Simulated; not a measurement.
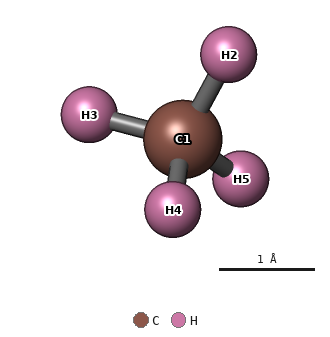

*The structure (ball-and-stick view, seen at a tilt; atoms are numbered from 1 in the order of the input).*

Single-point calculation, with input and output: CH$_{4}$

- system: CH$_{4}$
- method: RKS PBE-D4/def2-TZVPPD

The geometry is one partner of a complex, in the basis of both. The input adds 3 ghost centres (basis functions without nuclei or electrons, not drawn) at the places of a partner molecule, so the energy is that in the basis of the pair. The geometry comes from this level: PBE0-D4/def2-TZVP.

### The input
```yaml
crystal:
  periodic: [false, false, false]
  atoms:
    - {symbol: C, position_ang: [-0.070602, 0.079678, -1.385913]}
    - {symbol: H, position_ang: [0.831963, 0.568184, -1.018863]}
    - {symbol: H, position_ang: [-0.890847, 0.261725, -0.692251]}
    - {symbol: H, position_ang: [0.104128, -0.993167, -1.466014]}
    - {symbol: H, position_ang: [-0.325004, 0.479183, -2.367289]}
basis:
  gaussian:
    orbitals: "def2-TZVPPD.json"
    ghost_atoms:
      - {symbol: Te, position_ang: [-0.303742, -0.400872, 2.907299]}
      - {symbol: H, position_ang: [0.154254, 1.101767, 2.384727]}
      - {symbol: H, position_ang: [0.499750, -1.096498, 1.638304]}
hamiltonian: {xc: pbe, dispersion: d4}
```

Run on 4 threads of Intel Xeon, 31 GiB of memory available, shared host.

Launched with:
```bash
dft run in.yaml --threads 4 --pin off --events-out ev --progress --plain --max-ram 9574MiB
```

### The program's output
```
Functional definition: PBE
  name "PBE"
  cite "Perdew, Burke & Ernzerhof, Phys. Rev. Lett. 77, 3865 (1996) doi:10.1103/PhysRevLett.77.3865"
  parent pbe
  parameter kappa = 0.804
  parameter beta = 0.06672455060314922
  exchange = pbe_x(kappa = kappa, mu = beta*pi^2/3)
  correlation = pbe_c(beta = beta)
844 factors; their error is unknown
mean field evaluation 1: about -1093.6322 eV, gradient 5.8e1 eV
mean field evaluation 2: about -1085.3699 eV, gradient 7.3e1 eV
mean field evaluation 4: about -1101.1093 eV, gradient 2.4e-1 eV
mean field evaluation 8: about -1101.0907 eV, gradient 4.4e-1 eV
mean field -1101.09095476 eV, -40.4643462411 hartree, gradient 9.2e-6 eV, S^2 0.000000; 0 other end points of the search recorded, 0 dependent functions left out
reference -1101.09098922 eV, -40.4643475074 hartree; 5, 5 occupied and 193, 193 virtual orbitals, 844 factors
Total energy: -1101.11476019 eV, -40.4652210747 hartree
```

### Results in brief

| quantity | value |
| --- | --- |
| outcome | converged |
| total energy | −1101.1148 eV |
| mean-field energy | −1101.0910 eV |
| dispersion energy | −0.0238 eV |
| SCF solution under orbital rotations | stable |
| peak memory | 0.4 GiB |

Timing: the PBE-D4/def2-TZVPPD run behind this (5 atoms in its input) took 0.5 s (wall time) on 4 threads of Intel Xeon 6975P-C. The machine was shared, so the time is rough. The program was a development build.
